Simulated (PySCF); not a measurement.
# C₄H₃ClO: a look at the electrons, part 2 of 3

For C₄H₃ClO, the scripts below pull one bond apart with RHF, UHF and CASSCF, localise its valence orbitals and compute its lowest excited states.

PySCF 2.14.0; Gaussian basis, gas phase.

## (4) Localised orbitals (wB97X/def2-svp)

Input file input.py:

```python
import numpy as np
from pyscf import gto, scf, dft, lo
from pyscf.data.elements import chemcore

def solve(mol, dm0=None, hcore=None):
    mf = (dft.UKS if mol.spin else dft.RKS)(mol, xc='wb97x')
    mf.grids.level = 3
    mf = mf.density_fit(auxbasis='def2-universal-jkfit')
    mf.conv_tol, mf.max_cycle = 1e-8, 80
    if hcore is not None:
        mf.get_hcore = lambda *args: hcore
    mf.kernel(dm0)
    if not mf.converged:
        mf = mf.newton().run(mf.mo_coeff, mf.mo_occ, max_cycle=30)
    assert mf.converged, 'SCF not converged'
    return mf

mol = gto.M(atom='''
C     -2.58120    -0.45902    -0.44001
C     -1.69255     0.15055     0.07814
C     -0.60298     0.89148     0.68622
C      0.68829     0.58309    -0.01741
O      1.39489     1.33510    -0.59620
Cl     1.09719    -1.13262     0.08574
H     -3.37058    -0.98959    -0.88209
H     -0.79368     1.96585     0.61554
H     -0.51649     0.60098     1.73692
''', basis='def2-svp', charge=0, spin=0, verbose=4)
mf = solve(mol)
occ_all = mf.mo_coeff[:, mf.mo_occ > 0]
occ = occ_all[:, chemcore(mol):]
pm = lo.PM(mol, occ, pop_method='meta_lowdin')
loc = pm.kernel()
for _ in range(5):
    new, stable = pm.stability_jacobi(return_status=True)
    if stable:
        break
    loc = pm.kernel(new)
fock, s = mf.get_fock(), mf.get_ovlp()
ortho = lo.orth_ao(mol, 'meta_lowdin')
labels = mol.ao_labels(fmt=None)
vir = loc[:, :0]
both = np.hstack([loc, vir])
p = (ortho.T @ s @ both) ** 2
pop = np.array([p[[l[0] == a for l in labels]].sum(0) for a in range(mol.natm)])
spd = np.array([[p[[l[0] == a and l[2][-1] == k for l in labels]].sum(0) for k in 'spd'] for a in range(mol.natm)])
eps = np.einsum('pi,pq,qi->i', both, fock, both)
for i in np.argsort(eps):
    top = np.argsort(-pop[:, i])[:3]
    print('%3d %s %9.4f Eh ' % (i + 1, 'occ' if i < loc.shape[1] else 'vir', eps[i]), '  '.join('%s%d %.3f' % (mol.atom_symbol(a), a + 1, pop[a, i]) for a in top))
np.savez('result.npz', c=both, nocc=loc.shape[1], pop=pop, spd=spd, eps=eps, e=mf.e_tot)
```

The run is started by

```console
OMP_NUM_THREADS=1 python input.py
```

Log:

```text
[ENV] PYSCF_TMPDIR <dir>
[ENV] PYSCF_MAX_MEMORY 1375
[INPUT] verbose = 4
[INPUT] num. atoms = 9
[INPUT] num. electrons = 52
[INPUT] charge = 0
[INPUT] spin (= nelec alpha-beta = 2S) = 0
[INPUT] symmetry False subgroup None
[INPUT] Mole.unit = angstrom
[INPUT] Symbol           X                Y                Z      unit          X                Y                Z       unit  Magmom
[INPUT]  1 C     -2.581200000000  -0.459020000000  -0.440010000000 AA   -4.877761072727  -0.867422085698  -0.831498392070 Bohr   0.0
[INPUT]  2 C     -1.692550000000   0.150550000000   0.078140000000 AA   -3.198455952133   0.284498268053   0.147663199374 Bohr   0.0
[INPUT]  3 C     -0.602980000000   0.891480000000   0.686220000000 AA   -1.139467058590   1.684653045527   1.296767861199 Bohr   0.0
[INPUT]  4 C      0.688290000000   0.583090000000  -0.017410000000 AA    1.300679594277   1.101880405973  -0.032900131829 Bohr   0.0
[INPUT]  5 O      1.394890000000   1.335100000000  -0.596200000000 AA    2.635960073895   2.522973348907  -1.126654715466 Bohr   0.0
[INPUT]  6 Cl     1.097190000000  -1.132620000000   0.085740000000 AA    2.073388606612  -2.140341603205   0.162025117920 Bohr   0.0
[INPUT]  7 H     -3.370580000000  -0.989590000000  -0.882090000000 AA   -6.369473080937  -1.870054075608  -1.666908517218 Bohr   0.0
[INPUT]  8 H     -0.793680000000   1.965850000000   0.615540000000 AA   -1.499837830545   3.714918101976   1.163202018715 Bohr   0.0
[INPUT]  9 H     -0.516490000000   0.600980000000   1.736920000000 AA   -0.976024646077   1.135687606341   3.282303100280 Bohr   0.0

nuclear repulsion = 249.627820137879
number of shells = 47
number of NR pGTOs = 177
number of NR cGTOs = 103
basis = def2-svp
ecp = {}

******** <class 'pyscf.df.df_jk.DFRKS'> ********
method = DFRKS
initial guess = minao
damping factor = 0
level_shift factor = 0
DIIS = <class 'pyscf.scf.diis.CDIIS'>
diis_start_cycle = 1
diis_space = 8
diis_damp = 0
SCF conv_tol = 1e-08
SCF conv_tol_grad = None
SCF max_cycles = 80
direct_scf = False
XC library pyscf.dft.libxc version 7.0.0
    S. Lehtola, C. Steigemann, M. J.T. Oliveira, and M. A.L. Marques.,  SoftwareX 7, 1–5 (2018)
XC functionals = wb97x
    J.-D. Chai and M. Head-Gordon.,  J. Chem. Phys. 128, 084106 (2008)
radial grids:
    Treutler-Ahlrichs [JCP 102, 346 (1995); DOI:10.1063/1.469408] (M4) radial grids

becke partition: Becke, JCP 88, 2547 (1988); DOI:10.1063/1.454033
pruning grids: <function nwchem_prune at 0x744f27463600>
grids dens level: 3
symmetrized grids: False
atomic radii adjust function: <function treutler_atomic_radii_adjust at 0x744f27463ba0>
small_rho_cutoff = 0
Set gradient conv threshold to 0.0001
Initial guess from minao.
tot grids = 118864
******** <class 'pyscf.df.df.DF'> ********
auxbasis = def2-universal-jkfit
******** <class 'pyscf.df.df.DF'> ********
auxbasis = auxmol.basis = def2-universal-jkfit
init E= -690.154872224924
  HOMO = -0.318093510549459  LUMO = -0.0428161645457421  gap/eV = 7.49068
cycle= 1 E= -689.008582075892  delta_E= 1.15  |g|= 0.924  |ddm|= 3.41
  HOMO = -0.313002003466979  LUMO = 0.00652349540478658  gap/eV = 8.69473
cycle= 2 E= -688.84271809117  delta_E= 0.166  |g|=  1.4  |ddm|= 1.93
  HOMO = -0.381417037229576  LUMO = 0.0275491242877171  gap/eV = 11.12854
cycle= 3 E= -689.200274907274  delta_E= -0.358  |g|= 0.0906  |ddm|= 1.12
  HOMO = -0.384118999011121  LUMO = 0.0475666150938512  gap/eV = 11.74676
cycle= 4 E= -689.202117218978  delta_E= -0.00184  |g|= 0.0462  |ddm|= 0.168
  HOMO = -0.38658135492996  LUMO = 0.044123812729699  gap/eV = 11.72008
cycle= 5 E= -689.20264388255  delta_E= -0.000527  |g|= 0.00913  |ddm|= 0.0638
  HOMO = -0.385747255815917  LUMO = 0.0453095497335614  gap/eV = 11.72965
cycle= 6 E= -689.202673903551  delta_E= -3e-05  |g|= 0.00462  |ddm|= 0.0204
  HOMO = -0.385902655732876  LUMO = 0.0454190226392979  gap/eV = 11.73686
cycle= 7 E= -689.202680864646  delta_E= -6.96e-06  |g|= 0.00196  |ddm|= 0.00724
  HOMO = -0.386143184946661  LUMO = 0.0450889513499537  gap/eV = 11.73442
cycle= 8 E= -689.202682389017  delta_E= -1.52e-06  |g|= 0.000469  |ddm|= 0.00395
  HOMO = -0.386079059661227  LUMO = 0.0451691007727772  gap/eV = 11.73486
cycle= 9 E= -689.202682547529  delta_E= -1.59e-07  |g|= 0.000123  |ddm|= 0.00149
  HOMO = -0.386090841410244  LUMO = 0.0451776693828152  gap/eV = 11.73541
cycle= 10 E= -689.20268255923  delta_E= -1.17e-08  |g|= 3.63e-05  |ddm|= 0.000416
  HOMO = -0.386092450190241  LUMO = 0.0451758779549394  gap/eV = 11.73541
cycle= 11 E= -689.202682560116  delta_E= -8.86e-10  |g|= 1.23e-05  |ddm|= 0.000105
  HOMO = -0.386091793977205  LUMO = 0.0451750345050037  gap/eV = 11.73537
Extra cycle  E= -689.202682560198  delta_E= -8.19e-11  |g|= 6.91e-06  |ddm|= 3.44e-05
converged SCF energy = -689.202682560198

******** <class 'pyscf.lo.pipek.PipekMezey'> ********
conv_tol = 1e-06
conv_tol_grad = None
max_cycle = 100
max_stepsize = 0.05
max_iters = 20
kf_interval = 5
kf_trust_region = 5
ah_start_tol = 1000000000.0
ah_start_cycle = 1
ah_level_shift = 0
ah_conv_tol = 1e-12
ah_lindep = 1e-14
ah_max_cycle = 40
ah_trust_region = 3
init_guess = atomic
algorithm = ciah
pop_method = meta_lowdin
exponent = 2
Set conv_tol_grad to 0.000316228
Init f(x)= 8.4756201556385  |g|= 0.948394
macro= 1  f(x)= 9.2116678693436  delta_f= 0.736048  |g|= 0.898227  4 KF 20 Hx
macro= 2  f(x)= 9.910624909901  delta_f= 0.698957  |g|= 1.14689  3 KF 20 Hx
macro= 3  f(x)= 10.107816996309  delta_f= 0.197192  |g|= 0.508572  3 KF 21 Hx
macro= 4  f(x)= 10.195395608308  delta_f= 0.0875786  |g|= 0.0411372  5 KF 26 Hx
macro= 5  f(x)= 10.197229367629  delta_f= 0.00183376  |g|= 0.0140359  4 KF 28 Hx
macro= 6  f(x)= 10.197572688125  delta_f= 0.00034332  |g|= 0.00387246  3 KF 19 Hx
macro= 7  f(x)= 10.197581644605  delta_f= 8.95648e-06  |g|= 0.000117052  2 KF 4 Hx
macro= 8  f(x)= 10.197581644605  delta_f= 5.32907e-15  |g|= 5.80742e-05  1 KF 1 Hx
macro X = 8  f(x)= 10.197581644605  |g|= 5.80742e-05  16 intor 25 KF 139 Hx
PipekMezey is stable in the Jacobi stability analysis
  1 occ   -1.1038 Eh  O5 0.599  C4 0.400  C3 0.001
  4 occ   -0.8320 Eh  C2 0.504  C1 0.494  H7 0.002
  2 occ   -0.8225 Eh  Cl6 0.999  C4 0.001  C3 0.000
  5 occ   -0.7510 Eh  C4 0.510  C3 0.479  C2 0.004
 16 occ   -0.7458 Eh  Cl6 0.588  C4 0.406  C3 0.003
  3 occ   -0.7456 Eh  C2 0.504  C3 0.486  C4 0.007
  9 occ   -0.7068 Eh  O5 0.994  C4 0.005  C3 0.001
  6 occ   -0.6768 Eh  C1 0.581  H7 0.418  C2 0.001
  7 occ   -0.6462 Eh  C3 0.557  H9 0.419  C4 0.009
 10 occ   -0.6411 Eh  C3 0.560  H8 0.421  C2 0.006
  8 occ   -0.5440 Eh  O5 0.651  C4 0.344  H9 0.002
 14 occ   -0.4711 Eh  O5 0.897  C4 0.069  Cl6 0.023
 11 occ   -0.4474 Eh  Cl6 0.950  C4 0.036  O5 0.012
 13 occ   -0.4376 Eh  Cl6 0.987  C4 0.007  C3 0.002
 12 occ   -0.4153 Eh  C2 0.499  C1 0.491  C4 0.004
 15 occ   -0.4126 Eh  C1 0.504  C2 0.490  H9 0.002
```

Wall time 9 s (1 thread of Intel Xeon Platinum 8559C (Emerald Rapids), shared host); peak memory 0.47 GiB.

## (5) Post-processing

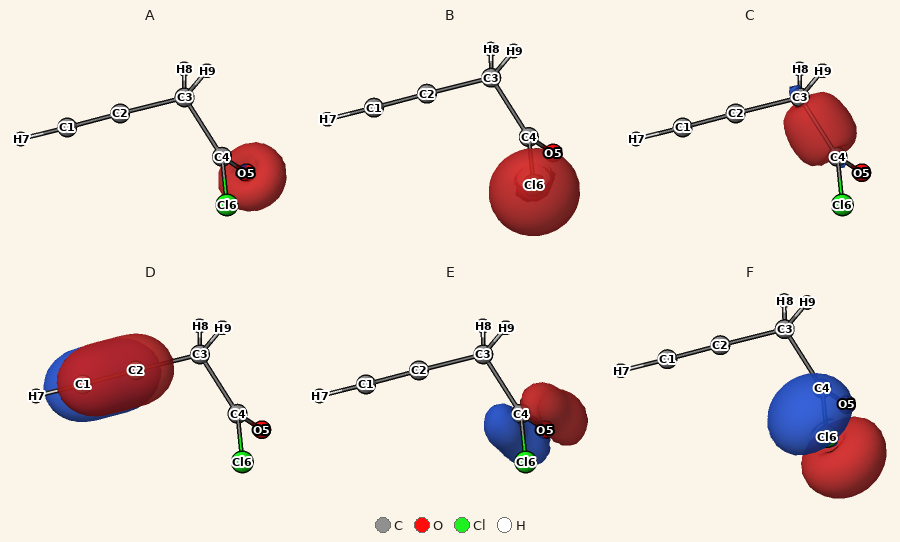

Pipek–Mezey orbitals, occupied; each surface holds about 70 % of the orbital's density. Energies are diagonal elements of the Fock matrix.

> Name the orbitals, with their atomic make-up and energies.

By panel:
- A: lone pair on O5 (sp0.7-type) (O5 99 %; −19.2 eV)
- B: lone pair on Cl6 (s-type) (Cl6 100 %; −22.4 eV)
- C: σ bond C4–C3 (C4 51 %, C3 48 %; −20.4 eV)
- D: π bond C1–C2 (C1 50 %, C2 49 %; −11.2 eV)
- E: π bond O5–C4 (O5 65 %, C4 34 %; −14.8 eV)
- F: lone pair on Cl6 (p-type) (Cl6 99 %; −11.9 eV)

> Which has the smallest and which the largest spatial spread?

Smallest: A (0.66 Å); largest: D (1.13 Å).

> How do all the valence pairs divide up?

16 pairs: 8 σ bonds, 5 lone pairs and 3 two-centre π bonds.

Pipek–Mezey orbitals, occupied:

- σ bond O5–C4 (O5 60 %, C4 40 %; −30.0 eV)
- σ bond C2–C1 (C2 50 %, C1 49 %; −22.6 eV)
- lone pair on Cl6 (s-type) (Cl6 100 %; −22.4 eV)
- σ bond C4–C3 (C4 51 %, C3 48 %; −20.4 eV)
- σ bond Cl6–C4 (Cl6 59 %, C4 41 %; −20.3 eV)
- σ bond C2–C3 (C2 50 %, C3 49 %; −20.3 eV)
- lone pair on O5 (sp0.7-type) (O5 99 %; −19.2 eV)
- σ bond C1–H7 (C1 58 %, H7 42 %; −18.4 eV)
- σ bond C3–H9 (C3 56 %, H9 42 %; −17.6 eV)
- σ bond C3–H8 (C3 56 %, H8 42 %; −17.4 eV)
- π bond O5–C4 (O5 65 %, C4 34 %; −14.8 eV)
- lone pair on O5 (p-type) (O5 90 %, C4 7 %; −12.8 eV)
- lone pair on Cl6 (p-type) (Cl6 95 %, C4 4 %; −12.2 eV)
- lone pair on Cl6 (p-type) (Cl6 99 %; −11.9 eV)
- π bond C2–C1 (C2 50 %, C1 49 %; −11.3 eV)
- π bond C1–C2 (C1 50 %, C2 49 %; −11.2 eV)

(Continued in part 3 of 3.)
